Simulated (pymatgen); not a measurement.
# Site occupancy in a powder pattern: Cr for Fe in FeAs₂

Lollingite (FeAs₂), orthorhombic, space group Pnnm (No. 58), with a = 5.301 Å, b = 5.986 Å and c = 2.882 Å. Kinematic patterns for neutrons of 1.1545 Å, with 40 % of the Fe atoms replaced at random by Cr. Each pattern is scaled to its strongest line.

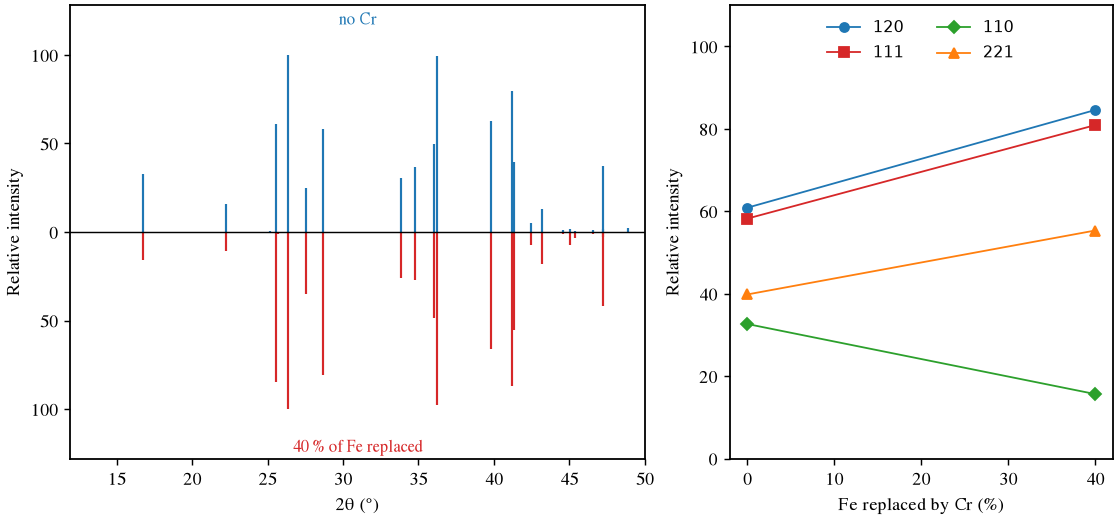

(120) at 25.59° changes most, from 61 % of the strongest line to 85 %. For neutrons Fe has a scattering length of 9.4 fm and Cr one of 3.6 fm, so the site's average goes to 7.1 fm. The cell was kept fixed, so the lines stay where they are; in a real solid solution the lattice constants would change too and shift them.

Values given without a source come from calculations.

Measured cost of the runs behind these results (pymatgen, neutron powder pattern, FeAs2): 2 runs, 1.5 s each, on 1 thread of Arm Neoverse V1, shared host.
